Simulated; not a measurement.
## Dielectric function and optical constants of GaS

What colour and refractive index does GaS have at this level of theory?

Program: an electronic-structure code. Level of theory: DFT, PBE, plane-wave PAW, default files, scalar-relativistic, independent-particle optical response without local fields. Results are calculated unless marked as measured.

**1. The structure**

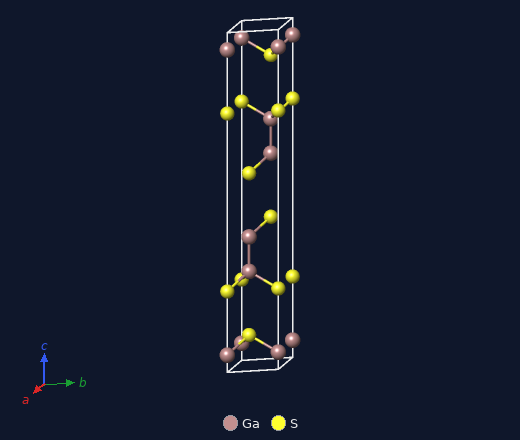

The cell as given, slightly off an axis (gallium pink, sulfur yellow). This picture shows the conventional cell, with its axes. Bonds to atoms that aren't drawn are left out. Some periodic images of atoms are drawn too.

**2. Ground state and bands**

The self-consistent density comes first; it also tells whether there is a gap, which decides the occupations and the need for a Drude term.

This step: DFT, PBE, plane-wave PAW, default files, scalar-relativistic, ground state.

input.yaml

```yaml
crystal:
  lattice:
    - [1.8018243468, 1.0402837716, 7.9893054913]
    - [-1.8018243468, 1.0402837716, 7.9893054913]
    - [0.0, -2.0805675433, 7.9893054913]
  atoms:
    - { symbol: Ga, position: [0.05082419, 0.05082419, 0.05082419] }
    - { symbol: Ga, position: [0.94917581, 0.94917581, 0.94917581] }
    - { symbol: S, position: [0.76194813, 0.76194813, 0.76194813] }
    - { symbol: S, position: [0.23805187, 0.23805187, 0.23805187] }
kpoints:
  mp_grid: { grid: [7, 7, 7] }
  band_path:
    path:
      - [[0.0, 0.0, 0.0], [0.5, 0.0, 0.0], [0.5, 0.17796968, -0.17796968]]
      - [[0.82203032, 0.5, 0.17796968], [0.5, 0.5, 0.5], [0.0, 0.0, 0.0], [0.33898484, 0.0, -0.33898484]]
      - [[0.66101516, 0.33898484, 0.0], [0.5, 0.5, 0.0], [0.66101516, 0.66101516, 0.17796968], [0.5, 0.5, 0.5]]
      - [[0.5, 0.0, 0.0], [0.82203032, 0.33898484, 0.33898484]]
    npoints: 7
scf:
  occupations: { method: fermi_dirac, width: 0.05 }
  n_extra_bands: 8
hamiltonian:
  xc: pbe
  pseudopotentials: { kind: paw }
output:
  forces: true
  stress: true
  populations: true
  write_bands: true
  write_density: true
  write_potential: true
  elf: true
  volumetric_format: npy
```

Run with:

```sh
dft run input.yaml --threads 2 --pin off --max-ram 5120MiB --backend cpu --events-out ev --progress --plain --runs-dir out
```

Numbers of over 12 decimals in the logs are rounded to 6 here.

The log of the run:

```text
basis.fft_grid_basis auto: the FFT boxes are laid along the combinations [[1, -1, 0], [0, 1, 0], [0, -1, 1]] of the cell's own vectors, 3.604, 8.256 and 3.604 Å long. The dense box has 25×60×25 points. Along the cell's own vectors, as sized, it would have 60×60×60, 5.76 times as many. Of the 12 symmetry operations that the crystal satisfies within crystal.symmetry.tolerance (time reversal apart; of a slab, those that [...]
scf.n_extra_bands = 8 over 19 filled bands (N_el = 38.0): the run solves 27 bands
Engine: dft, aarch64-unknown-linux-gnu
Pseudopotentials: kind: paw
Pseudopotential: Ga, paw, valence charge 13, recommended cutoff 420 eV (normal), Ga.paw
Pseudopotential: S, paw, valence charge 6, recommended cutoff 420 eV (normal), S.paw
Functional definition: PBE
  parameter kappa = 0.804
  parameter beta = 0.066725
  exchange = pbe_x(kappa = kappa, mu = beta*pi^2/3)
  correlation = pbe_c(beta = beta)
Crystal: 4 atoms, lattice volume = 89.851 Å³
Basis set: ecut = 420 eV, 1713 PW (Γ), FFT grids on a1−a2, a2, −a2+a3, exchange–correlation on 50×120×50 points (8 copies of the dense FFT grid, shifted against one another)
Bands: 27, of which v1, the nominal top of the filled ones, is band 19 counted from 1 (18 counted from 0)
Symmetry: 12 space group operations
Space group: R-3m (ITA 166), of the structure as read, at distance tolerance 4.5e-5 Å
k-points: 44 of 343
Non-local potential: Ga, projectors of the file, l = 0: 2, l = 1: 2, l = 2: 3, l = 3: 1
Non-local potential: S, projectors of the file, l = 0: 2, l = 1: 2, l = 2: 2
PAW form: soft (Blöchl's): semilocal exchange-correlation on the pseudo side does not see the compensation charge
PAW one-centre angular grid: Ga, 590 points (default); XC on 64 Gauss nodes
PAW one-centre angular grid: S, 110 points (default); XC on 64 Gauss nodes
Initial density: superposition of atomic densities (neutral atoms: chi_scale 0, normalization atom), corrected by the library's trained network
Initial wavefunctions: pseudopotential atomic-orbital guess
Functional: x = pbe(κ = 0.804, μ = 0.219515), c = pbe(β = 0.066725)
SCF iter   1: F=—  HF=-9372.746046 eV  |F-HF|=—  |Δ(HF+E_count)|=         —  Δρ=1.34e-3  dr2=1.97e-3  ethr=1.77e-3  ⟨swp⟩=5.9  Hψ=5433  notcnv=0  defer=3
preconditioner: auto → Resta (q_TF=auto, 2.364 Å⁻¹)  ε∞=3.3  [insulator: Δε(μ)=1.763 eV  Ē_g=15.800 eV  σ=0.050 eV  W_gap=1.00  n_scr=24 (ndim 8)  ℏωp=24.1 eV  f_vac=0.076  D(μ)=0.00/eV (n_scr^D=0)  ε∞_Penn≈3.3]
SCF iter   2: F=—  HF=-9372.745230 eV  |F-HF|=—  |Δ(HF+E_count)|=   8.16e-4  Δρ=7.02e-4  dr2=3.14e-4  ethr=5.18e-6  ⟨swp⟩=2.0  Hψ=2312  notcnv=0  defer=25
SCF iter   3: F=—  HF=-9372.745368 eV  |F-HF|=—  |Δ(HF+E_count)|=   1.38e-4  Δρ=3.29e-4  dr2=8.18e-5  ethr=8.26e-7  ⟨swp⟩=2.5  Hψ=1899  notcnv=0  defer=25
SCF iter   4: F=—  HF=-9372.745425 eV  |F-HF|=—  |Δ(HF+E_count)|=   5.63e-5  Δρ=1.02e-4  dr2=8.97e-6  ethr=2.15e-7  ⟨swp⟩=2.0  Hψ=1907  notcnv=0  defer=25
SCF iter   5: F=—  HF=-9372.745432 eV  |F-HF|=—  |Δ(HF+E_count)|=   7.49e-6  Δρ=3.45e-5  dr2=1.47e-6  ethr=2.36e-8  ⟨swp⟩=2.0  Hψ=1907  notcnv=0  defer=25
SCF iter   6: F=-9372.745434 eV  HF=-9372.745434 eV  |F-HF|=4.62e-8  |Δ(HF+E_count)|=   1.61e-6  Δρ=6.31e-6  dr2=3.69e-8  ethr=2.63e-10  ⟨swp⟩=11.0  Hψ=8919  notcnv=0
SCF 1 converged in 6 iterations: F = -9372.745434 eV  dr2 = 3.69e-8
  greatest PAW one-centre occupation: 0.995 electrons in one spin orbital (limit 2), on the Ga atom at site 1 (counted from 0), in its partial waves of l = 2
NSCF: frozen V_eff on 67 k-points
SCF converged after 6 iterations
Free energy (F): -9372.745434 eV
Harris-Foulkes:  -9372.745434 eV  (|F-HF|=4.62e-8)
Internal energy: -9372.745434 eV  (E = F + TS)
E sigma→0 (E₀):  -9372.745434 eV
Fermi energy:    6.616082 eV
--- Per-component energies (eV) ---
  E_band       = -175.815665
  E_kinetic    = 444.556413
  E_local      = -5290.709730  (includes V_loc(G=0)·N_el)
  E_nonlocal   = 907.512071
  E_hartree    = 2443.351722
  E_xc         = -331.933142
  E_vxc        = -290.191515  (∫ρ·V_xc dr)
  E_paw        = -5179.113943  (= ΣΔE_a)
  E_vpaw       = -833.684610  (= ΣTr[D̂ρ^β])
  E_aug_tail   = -0.000227  (compensation charges beyond the density's cutoff)
  E_ewald      = -2366.408598
  E_smearing   = -0.000000  (= −TS)
  E_closure    = -0.000000  (closes the sum)
  Σ components = -9372.745434   (vs F -9372.745434, Δ=0.00e0)
--- Forces (eV/Å), atoms counted from 1 ---
  atom   1  Ga     0.00000000     0.00000000    -0.05775030
  atom   2  Ga    -0.00000000    -0.00000000     0.05775030
  atom   3  S     -0.00000000    -0.00000000     0.21274726
  atom   4  S      0.00000000     0.00000000    -0.21274726
  max |Σ_I F_I| component: 5.55e-17 eV/Å
--- Stress (GPa, compression-positive) ---
        2.256356       0.000000       0.000000
        0.000000       2.256356      -0.000000
        0.000000      -0.000000       2.331989
  P = ⅓ Tr σ = 2.2816 GPa (22.816 kbar)
--- Band table (eV; the first three rows and the last of 44) ---
  k-point 0: bands = [... 15 lower, 4.2828, 4.3012, 4.3012, 4.6405, 7.9433, 8.8462, 10.4373, 10.4373, ... 4 higher]
  k-point 1: bands = [... 15 lower, 3.4387, 3.9734, 4.0391, 4.9268, 8.6317, 9.4758, 9.8602, 10.8044, ... 4 higher]
  k-point 2: bands = [... 15 lower, 3.1743, 3.4119, 3.5252, 4.9166, 8.1920, 8.8569, 9.3947, 11.2165, ... 4 higher]
  k-point 43: bands = [... 15 lower, 3.1932, 3.9171, 4.0985, 5.6672, 8.3707, 9.3995, 10.0223, 10.8242, ... 4 higher]
--- Löwdin populations: 4 sites ---
  site symbol       q [e]
     0     Ga     12.8406
     1     Ga     12.8406
     2      S      6.0887
     3      S      6.0887
  spilling = 0.003724 (of n_electrons = 38.000000)
```

It took 13 s on 2 threads of Arm Neoverse N1, shared host; peak memory 0.39 GiB.

Read-outs, printed or worked out from the files:

* free energy: -9372.7454 eV
* Fermi energy: 6.616 eV
* gap by band count: 1.777 eV
* electrons: 38
* symmetry operations: 12
* pressure: 2.282 GPa
* volume: 89.85 Å³
* gap on the path: 1.675 eV
* least direct gap on the path: 1.675 eV

There is a gap, 1.68 eV on the path, so no carriers' term is needed. The cell is left with a pressure of 2.3 GPa and forces up to 0.21 eV/Å, as it stands unrelaxed at this level.

Electronic bands along the path, in eV, zero at the Fermi level; v1 is the highest filled band, c1 the lowest empty one:

```tsv
point	v4	v3	v2	v1	c1	c2	c3	c4
Γ	-2.33	-2.31	-2.31	-1.98	1.33	2.23	3.82	3.82
L	-3.85	-3.63	-3.49	-2.20	1.09	1.73	2.05	4.61
B1	-5.40	-3.36	-3.35	-2.80	1.91	2.26	2.64	5.77
jump to B	-5.40	-3.36	-3.35	-2.80	1.91	2.26	2.64	5.77
Z	-2.39	-2.26	-2.26	-0.85	0.83	2.11	3.89	3.89
Γ	-2.33	-2.31	-2.31	-1.98	1.33	2.23	3.82	3.82
X	-5.41	-3.37	-3.36	-2.77	1.98	2.17	2.66	5.80
jump to Q	-5.41	-3.37	-3.36	-2.77	1.98	2.17	2.66	5.80
F	-3.91	-3.71	-3.40	-2.48	1.07	1.67	2.01	4.38
P1	-3.92	-3.69	-3.41	-2.44	1.19	1.55	2.08	4.43
Z	-2.39	-2.26	-2.26	-0.85	0.83	2.11	3.89	3.89
jump to L	-3.85	-3.63	-3.49	-2.20	1.09	1.73	2.05	4.61
P	-3.92	-3.69	-3.41	-2.44	1.19	1.55	2.08	4.43
```

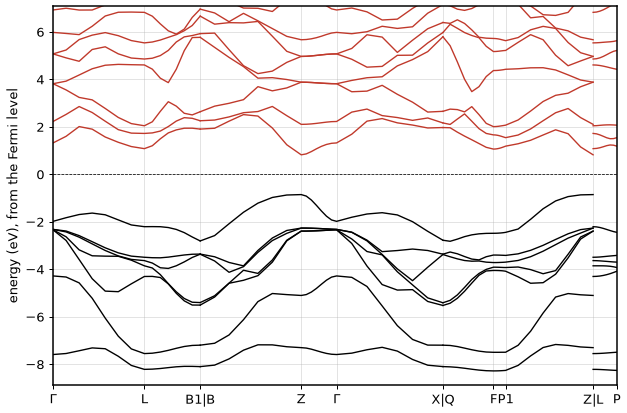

Electronic bands along the path; lines of filled and empty bands in two colours.

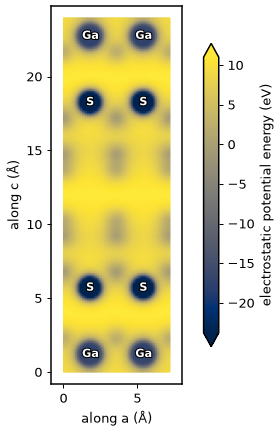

Electrostatic potential energy in the ac plane of the conventional cell at fractional y = 0.000, with atoms of Ga and S within 0.2 Å of it. With pseudopotentials it is smooth inside the atoms' cores, unlike the true potential. The map starts off the cell's origin, so that atoms lie inside it.

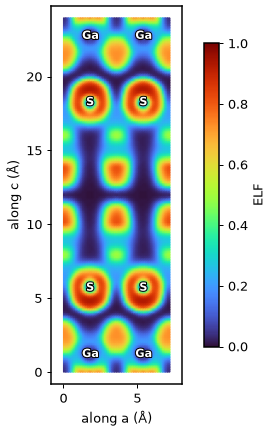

ELF in the ac plane of the conventional cell at fractional y = 0.000, with atoms of Ga and S within 0.2 Å of it. It is the smooth field of the valence electrons, not physical close to the nuclei. The map starts off the cell's origin, so that atoms lie inside it.

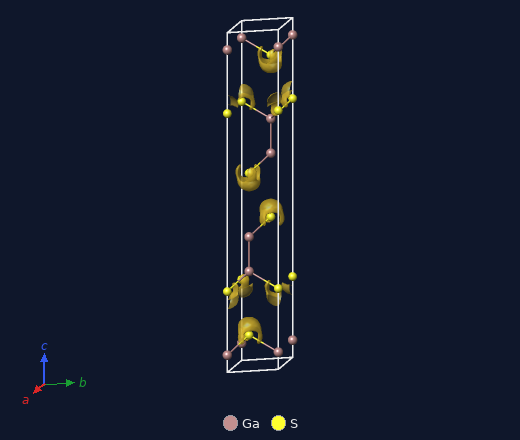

Surface of ELF = 0.85. Bonds to atoms that aren't drawn are left out.

**3. Spectrum**

The spectrum is a sum over vertical transitions between filled and empty bands at the fixed density, so many empty bands are needed.

This step: DFT, PBE, plane-wave PAW, default files, scalar-relativistic, independent-particle optical response without local fields.

input.yaml, the sections that differ from step 2:

```yaml
kpoints:
  mp_grid: { grid: [7, 7, 7] }
scf:
  occupations: { method: fixed }
output:
  optics:
    e_range: [0, 30]
    de: 0.05
    sigma: 0.2
    nscf_kmesh: { grid: [10, 10, 10] }
    bands: auto
# crystal, hamiltonian: as in step 2
```

The log of the run:

```text
[...]
Crystal: 4 atoms, lattice volume = 89.851 Å³
Basis set: ecut = 420 eV, 1713 PW (Γ), FFT grids on a1−a3, a2−a3, a3
Bands: 23, of which v1, the nominal top of the filled ones, is band 19 counted from 1 (18 counted from 0)
Symmetry: 12 space group operations
[...]
k-points: 44 of 343
[...]
SCF iter   1: F=—  HF=-9372.745929 eV  |F-HF|=—  |Δ(HF+E_count)|=         —  Δρ=1.36e-3  dr2=2.03e-3  ethr=1.77e-3  ⟨swp⟩=5.0  Hψ=3951  notcnv=0  defer=88
[...]
SCF iter  10: F=-9372.745456 eV  HF=-9372.745456 eV  |F-HF|=1.82e-12  |Δ(HF+E_count)|=  2.00e-11  Δρ=2.02e-8  dr2=4.55e-13  ethr=1.00e-12  ⟨swp⟩=3.7  Hψ=2926  notcnv=0
SCF 1 converged in 10 iterations: F = -9372.745456 eV  dr2 = 4.55e-13
[...]
NSCF: frozen V_eff on 116 k-points
[...]
output.optics: what the bands over the 90 summed would add to eps1, eps2 and the energy-loss function is held between a lower and an upper bound (5 Lanczos steps). eps1, eps2 and their loss function (loss_summed_bands) are given on every row as the summed bands alone make them. Along an axis, on a row where the two bounds hold the loss function to about 1 % of the greater of itself and 0.5 % of |1/eps|, its cell (loss_completed) is given, with the completed eps1 and eps2 that it is formed of (a cell that is left empty reads nan in the table and null in the record). The two bounds hold it so along every axis on all 601 rows up to 30.000 eV. [rest of the remark cut]
SCF converged after 10 iterations
Free energy (F): -9372.745456 eV
[...]
Internal energy: -9372.745456 eV  (E = F + TS)
E sigma→0 (E₀):  -9372.745456 eV
Fermi energy:    5.704418 eV
[...]
--- Band table (eV; the first three rows and the last of 44) ---
  k-point 0: bands = [... 15 lower, 4.2829, 4.3013, 4.3013, 4.6405, 7.9433, 8.8463, 10.4374, 10.4374]
  k-point 1: bands = [... 15 lower, 3.4387, 3.9735, 4.0392, 4.9268, 8.6318, 9.4759, 9.8602, 10.8044]
  k-point 2: bands = [... 15 lower, 3.1743, 3.4119, 3.5253, 4.9166, 8.1920, 8.8569, 9.3947, 11.2165]
  k-point 43: bands = [... 15 lower, 3.1933, 3.9172, 4.0986, 5.6671, 8.3707, 9.3995, 10.0223, 10.8242]
```

It took 24 min on 2 threads; peak memory 2 GiB; 23 min of CPU time.

Read-outs, printed or worked out from the files:

| Property | Result |
| --- | --- |
| electronic dielectric constant ε∞, mean over x, y and z (by symmetry where fewer were run) | 7.065 |
| absorption onset, first axis (α over 10⁴ cm⁻¹, or the direct gap if that lies higher) | 2.759 eV |
| main peak of Im epsilon, first axis | 5.067 eV |
| centre of weight of the strongest loss peak in the window | 16.86 eV |
| photocurrent from vertical transitions in a film 500 nm thick on a perfect mirror (two passes), AM1.5G, no front reflection, all carriers collected | 4.871 mA/cm² |
| least direct gap on the mesh | 1.675 eV |
| bands summed | 90 |
| spectra valid up to | 42.48 eV |
| program's estimate of the k-sum error in Im epsilon | 0.06 % |
| electrons in the f-sum | 20.72 |

The Im ε has structure finer than the step of the table below, so its rows give means over 2 eV, whole bins alone (the curve runs from 0 to 30 eV). Peaks (eV: height): E ∥ x or y 5.0: 16.9; E ∥ z 4.0: 12.0, 5.2: 10.4, 7.3: 10.6.

Table of Im ε by photon energy; means over each step:

```tsv
photon energy (eV)	E ∥ x or y	E ∥ z
2	0.0891	0.862
4	6.66	7.12
6	13.2	6.69
8	3.88	6.15
10	2.38	2.43
12	0.990	1.63
14	0.457	0.858
16	0.356	0.447
18	0.288	0.377
20	0.216	0.264
22	0.195	0.161
24	0.101	0.126
26	0.0914	0.103
28	0.0897	0.0919
```

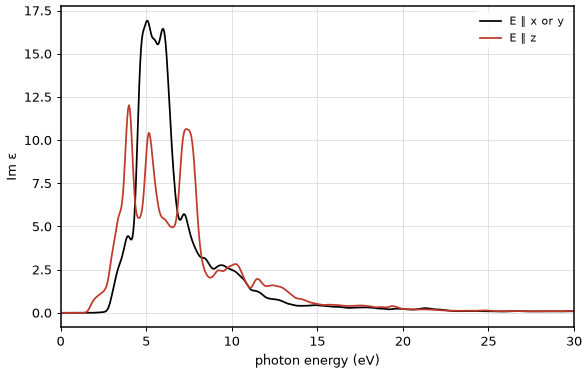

Im ε against photon energy.

The Re ε by photon energy:

```tsv
photon energy (eV)	E ∥ x or y	E ∥ z
0	7.13	6.94
2	8.23	8.57
4	12.2	6.52
6	-1.38	1.67
8	-3.02	-5.60
10	-1.69	-0.718
12	-1.28	-0.743
14	-0.428	-0.647
16	-0.0452	-0.0927
18	0.187	0.123
20	0.345	0.207
22	0.407	0.404
24	0.559	0.554
26	0.655	0.637
28	0.706	0.705
30	0.741	0.736
```

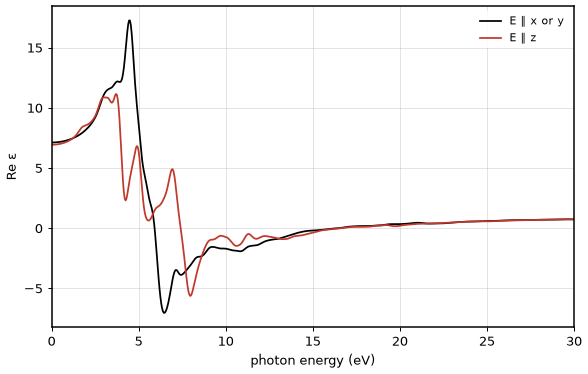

Re ε against photon energy.

Loss function −Im 1/ε at q → 0 against energy loss; read off at these points:

```tsv
energy loss (eV)	E ∥ x or y	E ∥ z
0.0	0	0
2.0	1.2e-4	0.0111
4.0	0.0260	0.0643
6.0	0.0604	0.167
8.0	0.164	0.0893
10.0	0.274	0.342
12.0	0.368	0.525
14.0	1.17	0.753
16.0	2.80	2.09
16.7	3.29	2.47
18.0	2.36	2.34
18.3	2.45	2.52
20.0	1.32	2.41
21.6	1.13	1.01
22.0	0.957	0.845
24.0	0.339	0.384
26.0	0.185	0.235
28.0	0.181	0.176
30.0	0.161	0.191
```

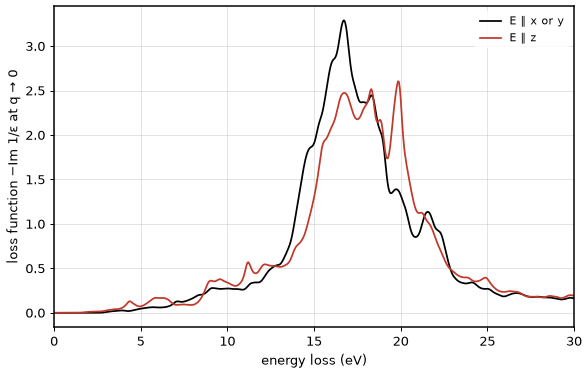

Loss function −Im 1/ε at q → 0 against energy loss.

The reflectivity at normal incidence has structure finer than the step of the table below, so its rows give means over 2.5 eV, whole bins alone (the curve runs from 0 to 30 eV). Peaks (eV: height): E ∥ x or y 6.60: 61.4, 12.00: 54.6; E ∥ z 4.05: 39.6, 5.25: 38.4, 8.20: 63.0, 10.80: 41.7, 13.65: 42.4.

Table of reflectivity at normal incidence by photon energy; means over each step:

```tsv
photon energy (eV)	E ∥ x or y (%)	E ∥ z (%)
2.5	26.2	27.1
5.0	43.9	32.5
7.5	53.3	43.7
10.0	45.0	34.6
12.5	52.2	33.8
15.0	34.8	35.1
17.5	16.0	16.9
20.0	6.65	9.86
22.5	4.28	4.15
25.0	1.72	1.85
27.5	0.921	0.979
```

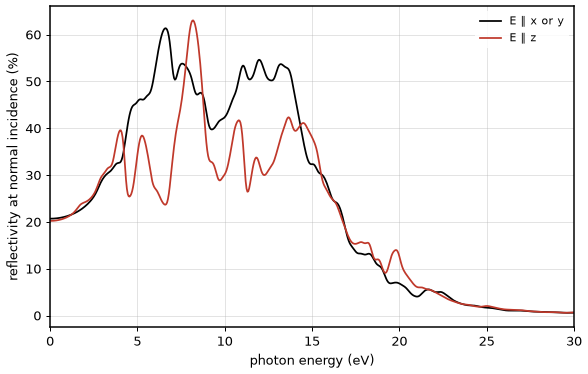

Reflectivity at normal incidence against photon energy.

Values under 1 per cm are given as 1. Table of absorption coefficient by photon energy:

```tsv
photon energy (eV)	E ∥ x or y (1/cm)	E ∥ z (1/cm)
0.00	1	1
2.00	285	28385
4.00	2.5e5	7.7e5
6.00	1.8e6	8.7e5
8.00	1.6e6	2.1e6
10.00	1.6e6	1.4e6
12.00	1.4e6	1.3e6
14.00	1.0e6	1.3e6
16.00	7.2e5	8.6e5
18.00	5.4e5	6.9e5
20.00	3.7e5	4.5e5
22.00	3.3e5	2.7e5
24.00	1.8e5	2.0e5
26.00	1.3e5	1.6e5
28.00	1.5e5	1.5e5
30.00	1.6e5	1.9e5
```

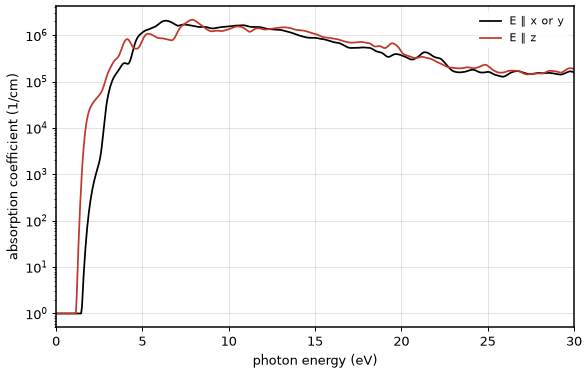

Absorption coefficient against photon energy.

Optical constants at common wavelengths, from n + ik = √ε:

```tsv
wavelength (nm)	n xy	k xy	R (%) xy	1/α xy	n z	k z	R (%) z	1/α z
1550	2.70	0.000	21.1	over 1 mm	2.67	0.000	20.7	over 1 mm
800	2.78	0.000	22.2	over 1 mm	2.83	0.014	22.8	4.5 µm
450	3.18	0.034	27.2	1.0 µm	3.22	0.283	28.1	127 nm
405	3.36	0.195	29.4	165 nm	3.34	0.557	30.3	58 nm
365	3.43	0.389	30.7	75 nm	3.35	0.836	31.7	35 nm
308	3.57	0.612	32.8	40 nm	3.09	1.928	39.6	13 nm
248	3.72	2.264	45.7	8.7 nm	2.96	1.530	34.3	13 nm
```

Rows near the edge hang on the gap, which this functional as a rule makes too small, and phonon-assisted absorption is left out.

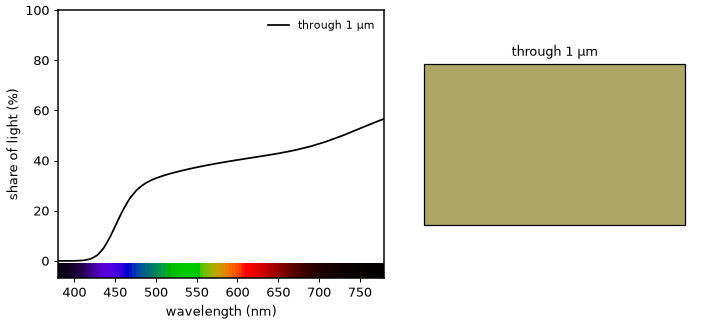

Light through 1 µm across the visible range, with the colour that it makes of daylight (sRGB).

Through 1 µm of it, D65 light comes out yellow (x = 0.376, y = 0.421; 37 % transmitted). A larger true gap would move the edge to shorter wavelengths and change the colour.

The f-sum over the summed bands holds 20.7 of the cell's 38 electrons outside the frozen cores, 24 of which lie in bands more than 12 eV below the Fermi level, whose transitions come at higher energies. Up to 30 eV the strength has a mean oscillator energy of 6.6 eV, well above the main peak, so higher transitions carry much of it.

(Part 1 of 2 ends here.)

[Logs are printed without paths, hosts, clocks, repeated set-up lines and the standing remarks that a program may print on its own settings, such as how far it seeks lower states.]

[Hosts, paths, dates, database ids (printed as entryN), source tags and the programs' standing remarks are cut or masked in the printed files.]
